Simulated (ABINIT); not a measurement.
**A GW run on LiH (Fm-3m) in ABINIT, with inputs changed**

What do changed inputs do to GW on LiH (Fm-3m)?

Program: ABINIT 10.8.3. Level of theory: PBE and many-body steps on it, plane waves. Results are calculated unless marked as measured.

The database entry behind the starting cell differs from later determinations by our own check (the deuteride, about 0.2 % short), so it need not match the best structure at ambient conditions.

## Step 1: Starting point

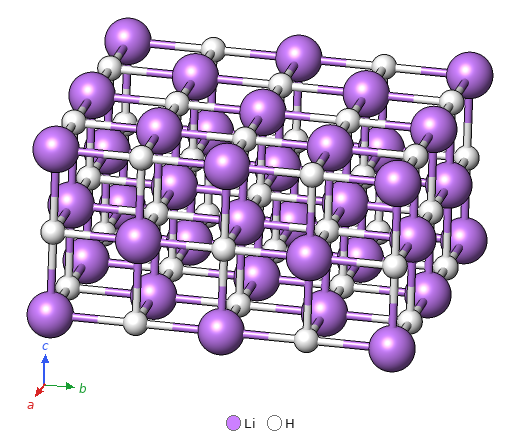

The cell as given, slightly off an axis (lithium purple, hydrogen white). 2×2×1 cells are drawn. This picture shows the conventional cell, with its axes. Some periodic images of atoms are drawn too.

The cell and positions come from the Crystallography Open Database and are kept as given unless a step says otherwise.

## Step 2: Screening, 8×8×8 mesh, 144 bands, screening to 304.8 eV

This step: ABINIT 10.8.3; RPA screening on PBE, plane waves, norm-conserving pseudopotentials.

The RPA dielectric matrix is built and inverted for each q.

The input, run.abi:

```
acell 3*1.0 Angstrom
rprim 
  -0.000000000000 2.036750000000 2.036750000000
  2.036750000000 -0.000000000000 2.036750000000
  2.036750000000 2.036750000000 -0.000000000000
ntypat 2
znucl 3 1
natom 2
typat 1 2
xred 
  0.000000000000 0.000000000000 0.000000000000
  0.500000000000 0.500000000000 0.500000000000
pp_dirpath "pseudos"
pseudos "Li.upf, H.upf"
ecut 33
ngkpt 8 8 8
nshiftk 1
shiftk 0 0 0
kptopt 1
chksymbreak 0
istwfk *1
occopt 1
irdwfk 1
optdriver 3
nband 144
ecuteps 11.2
inclvkb 2
awtr 1
symchi 1
indata_prefix "in"
outdata_prefix "out"
tmpdata_prefix "tmp"
```

Run with:

```
OMP_NUM_THREADS=1 mpirun -n 4 abinit run.abi > log
```

Output:

```text
.Version 10.8.3 of ABINIT. v10.8.2 released Aug 2026.

 Symmetries : space group Fm -3 m (#225); Bravais cF (face-center cubic)
[... echo of the input left out ...]
== DATASET  1 ==================================================================
-   mpi_nproc: 4, omp_nthreads: 1 (-1 if OMP is not activated)

--- !DatasetInfo
iteration_state: {dtset: 1, }
dimensions: {natom: 2, nkpt: 29, mband: 144, nsppol: 1, nspinor: 1, nspden: 1, mpw: 1056, }
cutoff_energies: {ecut:  33.0, pawecutdg:  -1.0, }
electrons: {nelect:   4.00000000E+00, charge:   0.00000000E+00, occopt:   1.00000000E+00, tsmear:   1.00000000E-02, }

 SCREENING: Calculation of the susceptibility and dielectric matrices

 Based on a program developped by R.W. Godby, V. Olevano, G. Onida, and L. Reining.
 Incorporated in ABINIT by V. Olevano, G.-M. Rignanese, and M. Torrent.
.Using double precision arithmetic ; gwpc =  8

[... cell and pseudopotentials left out ...]
--------------------------------------------------------------------------------

 ==== K-mesh for the wavefunctions ====
 Number of points in the irreducible wedge :    29
[... list of points left out ...]
 Together with 48 symmetry operations and time-reversal symmetry
 yields   512 points in the full Brillouin Zone.

 ==== Q-mesh for the screening function ====
 Number of points in the irreducible wedge :    29
[... list of points left out ...]
 Together with 48 symmetry operations and time-reversal symmetry
 yields   512 points in the full Brillouin Zone.

 setmesh: FFT mesh size selected  =    24x   24x   24
          total number of points  =        13824

 vcoul_init : cutoff-mode = AUXILIARY_FUNCTION
 q-points for optical limit:   1
     1)      0.000010    0.000020    0.000030

- screening: taking advantage of time-reversal symmetry
- Maximum band index for partially occupied states nbvw = 2
- Remaining bands to be divided among processors   nbcw = 142
- Number of bands treated by each node ~35

 Number of electrons calculated from density =    4.0000; Expected =    4.0000
 average of density, n =  0.035077
 r_s =    1.8951
 omega_plasma =   18.0662 [eV]

 calculating chi0 at frequencies [eV] :
  1    0.000000E+00    0.000000E+00
  2    0.000000E+00    1.806615E+01

--------------------------------------------------------------------------------
  q-point number  1        q = ( 0.000000, 0.000000, 0.000000) [r.l.u.]
--------------------------------------------------------------------------------
[... chi0 elements left out ...]
 For q-point:  0.000010 0.000020 0.000030
  dielectric constant =   4.0091
  dielectric constant without local fields =   4.4047

  Average fulfillment of the sum rule on Im[epsilon] for q-point    1 :     97.80  [%]
[... wings left out ...]
  q-point number  2        q = ( 0.125000, 0.000000, 0.000000) [r.l.u.]
--------------------------------------------------------------------------------
[... chi0 elements left out ...]
  Average fulfillment of the sum rule on Im[epsilon] for q-point    2 :    102.60  [%]

 [... 27 further q-points ...]
```

Run time: 2.5 min. Hardware: 4 MPI ranks of Intel Xeon 6975P-C (Granite Rapids), shared host; peak memory 1.5 GiB; 9 min of CPU time.

This step gave:

* ε∞ with local fields, on this mesh, along the program's q direction: 4.009
* the same without local fields: 4.405
* plasma frequency: 18.07 eV
* plane waves in the screening matrix: 181

Local fields lower ε∞ by 9 %.

## Step 3: Base

The self-energy is evaluated for the states that the input lists, and the levels follow from it, in one-shot runs by the linearised quasiparticle equation.

This step: G0W0 on PBE, plane waves, norm-conserving pseudopotentials.

Changes to run.abi since step 2:

```diff
@@ -23,8 +23,17 @@
 irdwfk 1
-optdriver 3
+optdriver 4
 nband 144
+gwcalctyp 0
+ecutsigx 33
+symsigma 1
+nkptgw 2
+kptgw 
+  0.5000000000 0.5000000000 0.0000000000
+  0.0000000000 0.0000000000 0.0000000000
+bdgw 
+  1 5
+  1 6
 ecuteps 11.2
-inclvkb 2
-awtr 1
-symchi 1
+irdscr 1
+ppmodel 1
 indata_prefix "in"
```

Output:

```text
.Version 10.8.3 of ABINIT. v10.8.2 released Aug 2026.

 Symmetries : space group Fm -3 m (#225); Bravais cF (face-center cubic)
[... echo of the input left out ...]
== DATASET  1 ==================================================================
-   mpi_nproc: 4, omp_nthreads: 1 (-1 if OMP is not activated)

--- !DatasetInfo
iteration_state: {dtset: 1, }
dimensions: {natom: 2, nkpt: 29, mband: 144, nsppol: 1, nspinor: 1, nspden: 1, mpw: 1056, }
cutoff_energies: {ecut:  33.0, pawecutdg:  -1.0, }
electrons: {nelect:   4.00000000E+00, charge:   0.00000000E+00, occopt:   1.00000000E+00, tsmear:   1.00000000E-02, }

 SIGMA: Calculation of the GW corrections

 Based on a program developped by R.W. Godby, V. Olevano, G. Onida, and L. Reining.
 Incorporated in ABINIT by V. Olevano, G.-M. Rignanese, and M. Torrent.
.Using double precision arithmetic ; gwpc =  8

[... cell and pseudopotentials left out ...]
--------------------------------------------------------------------------------

 ==== K-mesh for the wavefunctions ====
 Number of points in the irreducible wedge :    29
[... list of points left out ...]
 Together with 48 symmetry operations and time-reversal symmetry
 yields   512 points in the full Brillouin Zone.

 ==== Q-mesh for screening function ====
 Number of points in the irreducible wedge :    29
[... list of points left out ...]
 Together with 48 symmetry operations and time-reversal symmetry
 yields   512 points in the full Brillouin Zone.

 vcoul_init : cutoff-mode = AUXILIARY_FUNCTION
 q-points for optical limit:   1
     1)      0.000010    0.000020    0.000030
 setmesh: FFT mesh size selected  =    30x   30x   30
          total number of points  =        27000

 Number of electrons calculated from density =    4.0000; Expected =    4.0000
 average of density, n =  0.035077
 r_s =    1.8951
 omega_plasma =   18.0662 [eV]

 === KS Band Gaps ===
  >>>> For spin  1
   Minimum direct gap =   3.0221 [eV], located at k-point      :   0.5000  0.5000  0.0000
   Fundamental gap    =   3.0221 [eV], Top of valence bands at :   0.5000  0.5000  0.0000
                                       Bottom of conduction at :   0.5000  0.5000  0.0000
 SIGMA fundamental parameters:
 PLASMON POLE MODEL  1
 number of plane-waves for SigmaX                 1037
 number of plane-waves for SigmaC and W            181
 number of plane-waves for wavefunctions          1037
 number of bands                                   144
 number of independent spin polarizations            1
 number of spinorial components                      1
 number of k-points in IBZ                          29
 number of q-points in IBZ                          29
 number of symmetry operations                      48
 number of k-points in BZ                          512
 number of q-points in BZ                          512
 number of frequencies for dSigma/dE                 9
 frequency step for dSigma/dE [eV]                0.25
 number of omega for Sigma on real axis              0
 max omega for Sigma on real axis  [eV]           0.00
 zcut for avoiding poles [eV]                     0.10

 EPSILON^-1 parameters (SCR file):
 dimension of the eps^-1 matrix on file            181
 dimension of the eps^-1 matrix used               181
 number of plane-waves for wavefunctions          1037
 number of bands                                   144
 number of q-points in IBZ                          29
 number of frequencies                               2
 number of real frequencies                          1
 number of imag frequencies                          1

 matrix elements of self-energy operator (all in [eV])

 Perturbative Calculation

--- !SelfEnergy_ee
iteration_state: {dtset: 1, }
kpoint     : [   0.500,    0.500,    0.000, ]
spin       : 1
KS_gap     :    3.022
QP_gap     :    4.974
Delta_QP_KS:    1.952
data: !SigmaeeData |
     Band     E0 <VxcDFT>   SigX SigC(E0)      Z dSigC/dE  Sig(E)    E-E0       E
        1 -44.599 -25.708 -39.786   5.433   0.766  -0.306 -32.326  -6.618 -51.217
        2  -0.348 -11.306 -14.553   1.375   0.772  -0.296 -12.751  -1.445  -1.793
        3   2.674  -7.648  -3.711  -3.312   0.812  -0.232  -7.141   0.507   3.181
        4  10.239  -8.235  -2.670  -4.538   0.779  -0.283  -7.435   0.800  11.040
        5  10.239  -8.235  -2.670  -4.538   0.779  -0.283  -7.435   0.800  11.040

--- !SelfEnergy_ee
iteration_state: {dtset: 1, }
kpoint     : [   0.000,    0.000,    0.000, ]
spin       : 1
KS_gap     :   20.729
QP_gap     :   22.883
Delta_QP_KS:    2.154
data: !SigmaeeData |
     Band     E0 <VxcDFT>   SigX SigC(E0)      Z dSigC/dE  Sig(E)    E-E0       E
        1 -44.649 -25.626 -39.725   5.428   0.772  -0.295 -32.321  -6.695 -51.344
        2  -5.602  -9.916 -15.631   3.354   0.714  -0.400 -11.602  -1.686  -7.287
        3  15.128 -11.718  -4.656  -6.350   0.657  -0.522 -11.250   0.468  15.596
        4  17.057  -8.964  -2.438  -5.437   0.715  -0.398  -8.185   0.779  17.835
        5  17.057  -8.964  -2.438  -5.437   0.715  -0.398  -8.185   0.779  17.835
        6  17.057  -8.964  -2.438  -5.437   0.715  -0.398  -8.185   0.779  17.835

== END DATASET(S) ==============================================================
================================================================================

 -outvars: echo values of variables after computation  --------
           etotal      0.0000000000E+00
            nband         144
             nkpt          29
          spgroup         225
 [... the other variables as echoed above ...]

 Calculation completed.
```

The job ended after 28 s (4 MPI ranks; peak memory 1.6 GiB).

Numbers from this step:

| Quantity | Value |
| --- | --- |
| G0W0 gap on the points computed | 4.974 eV |
| starting gap on the mesh | 3.022 eV |
| k of the valence top | 0.5, 0.5, 0 |
| k of the conduction bottom | 0.5, 0.5, 0 |
| Z at the valence top | 0.772 |
| Z at the conduction bottom | 0.812 |
| least direct G0W0 gap on the computed points | 4.974 eV |

The gap on the mesh goes from 3.02 eV to 4.97 eV, a correction of +1.95 eV.

## Step 4: Coulomb singularity

Changes to run.abi since step 3:

```diff
@@ -38,2 +38,3 @@
 ppmodel 1
+gw_icutcoul 0
 indata_prefix "in"
```

Output:

```text
.Version 10.8.3 of ABINIT. v10.8.2 released Aug 2026.

 Symmetries : space group Fm -3 m (#225); Bravais cF (face-center cubic)
[... echo of the input left out ...]
== DATASET  1 ==================================================================
-   mpi_nproc: 4, omp_nthreads: 1 (-1 if OMP is not activated)

--- !DatasetInfo
iteration_state: {dtset: 1, }
dimensions: {natom: 2, nkpt: 29, mband: 144, nsppol: 1, nspinor: 1, nspden: 1, mpw: 1056, }
cutoff_energies: {ecut:  33.0, pawecutdg:  -1.0, }
electrons: {nelect:   4.00000000E+00, charge:   0.00000000E+00, occopt:   1.00000000E+00, tsmear:   1.00000000E-02, }

 SIGMA: Calculation of the GW corrections

 Based on a program developped by R.W. Godby, V. Olevano, G. Onida, and L. Reining.
 Incorporated in ABINIT by V. Olevano, G.-M. Rignanese, and M. Torrent.
.Using double precision arithmetic ; gwpc =  8

[... cell and pseudopotentials left out ...]
--------------------------------------------------------------------------------

 ==== K-mesh for the wavefunctions ====
 Number of points in the irreducible wedge :    29
[... list of points left out ...]
 Together with 48 symmetry operations and time-reversal symmetry
 yields   512 points in the full Brillouin Zone.

 ==== Q-mesh for screening function ====
 Number of points in the irreducible wedge :    29
[... list of points left out ...]
 Together with 48 symmetry operations and time-reversal symmetry
 yields   512 points in the full Brillouin Zone.

 === Spherical cutoff ===

  Cutoff radius .........    24.0662 [Bohr]
  Volume of the sphere ..   58386.14 [Bohr^3]
 q-points for optical limit:   1
     1)      0.000010    0.000020    0.000030
 setmesh: FFT mesh size selected  =    30x   30x   30
          total number of points  =        27000

[...]
number of omega for Sigma on real axis              0
 max omega for Sigma on real axis  [eV]           0.00
 zcut for avoiding poles [eV]                     0.10

 EPSILON^-1 parameters (SCR file):
 dimension of the eps^-1 matrix on file            181
 dimension of the eps^-1 matrix used               181
 number of plane-waves for wavefunctions          1037
 number of bands                                   144
 number of q-points in IBZ                          29
 number of frequencies                               2
 number of real frequencies                          1
 number of imag frequencies                          1

 matrix elements of self-energy operator (all in [eV])

 Perturbative Calculation

--- !SelfEnergy_ee
iteration_state: {dtset: 1, }
kpoint     : [   0.500,    0.500,    0.000, ]
spin       : 1
KS_gap     :    3.022
QP_gap     :    4.834
Delta_QP_KS:    1.812
data: !SigmaeeData |
     Band     E0 <VxcDFT>   SigX SigC(E0)      Z dSigC/dE  Sig(E)    E-E0       E
        1 -44.599 -25.708 -39.804   5.498   0.760  -0.316 -32.241  -6.533 -51.131
        2  -0.348 -11.306 -14.517   1.441   0.777  -0.287 -12.681  -1.375  -1.723
        3   2.674  -7.648  -3.765  -3.343   0.812  -0.232  -7.210   0.438   3.112
[...]
--- !SelfEnergy_ee
iteration_state: {dtset: 1, }
kpoint     : [   0.000,    0.000,    0.000, ]
spin       : 1
KS_gap     :   20.729
QP_gap     :   22.932
Delta_QP_KS:    2.202
data: !SigmaeeData |
     Band     E0 <VxcDFT>   SigX SigC(E0)      Z dSigC/dE  Sig(E)    E-E0       E
[...]
5  17.057  -8.964  -2.438  -5.507   0.707  -0.415  -8.243   0.720  17.777
        6  17.057  -8.964  -2.438  -5.507   0.707  -0.415  -8.243   0.720  17.777

== END DATASET(S) ==============================================================
================================================================================

 -outvars: echo values of variables after computation  --------
           etotal      0.0000000000E+00
            nband         144
             nkpt          29
          spgroup         225
 [... the other variables as echoed above ...]

 Calculation completed.
```

Elapsed: 30 s, on 4 MPI ranks; peak memory 1.6 GiB.

Numbers from this step:

```
G0W0 gap on the points computed              : 4.835 eV
starting gap on the mesh                     : 3.022 eV
k of the valence top                         : 0.5, 0.5, 0
k of the conduction bottom                   : 0.5, 0.5, 0
Z at the valence top                         : 0.777
Z at the conduction bottom                   : 0.812
least direct G0W0 gap on the computed points : 4.835 eV
```

Against G0W0 in ABINIT (8×8×8 mesh, 144 bands, screening to 304.8 eV, Godby-Needs plasmon pole), the gap moves by −0.139 eV.

## Step 5: Side by side

Times are wall times on 4 MPI ranks of Intel Xeon 6975P-C (Granite Rapids), shared host, good to a factor of about two. A run's time includes the screening step that it read.

| run | mesh | bands | screening cutoff (eV) | DFT gap (eV) | gap on the mesh (eV) | direct (eV) | ε∞ used | time |
| --- | --- | --- | --- | --- | --- | --- | --- | --- |
| base | 8×8×8 | 144 | 304.8 | 3.022 | 4.974 | 4.974 | 4.01 | 3 min |
| Coulomb singularity | 8×8×8 | 144 | 304.8 | 3.022 | 4.835 | 4.835 | 4.01 | 3 min |

## Step 6: What came out

```yaml
base: 4.974 eV
coulomb_singularity: 4.835 eV
known_limits: not at the basis limit
```

In words: Coulomb singularity: −0.139 eV against base (keys changed: gw_icutcoul). Bands and cutoff are finite, so the gap is not at the basis limit. The miss can reach some tenths of an eV and take either sign; the mesh is an error of its own. In the G0W0 runs levels were corrected at 2 k points alone, so a gap called «on the mesh» is the least over those, and an edge elsewhere would be missed.

[Paths, hosts, dates, memory and timing lines, banners, echoed tables and standing remarks are left out of the program output.]

[Logs are printed without paths, hosts, clocks, repeated set-up lines and the standing remarks that a program may print on its own settings, such as how far it seeks lower states.]

[Runs of the session that timed out or met a known fault of the program may be left out.]

[Hosts, paths, dates, database ids (printed as entryN), source tags and the programs' standing remarks are cut or masked in the printed files.]

[G0W0 gaps are taken among the corrected bands and points alone; a level outside them can change the order at an edge.]

[Where the unnamed code stands beside ABINIT at settings called matched, ABINIT's density can come from a denser mesh and the files from another edition; pairs whose starting gaps differed by over 0.03 eV were left out, so agreement reads better than it is.]
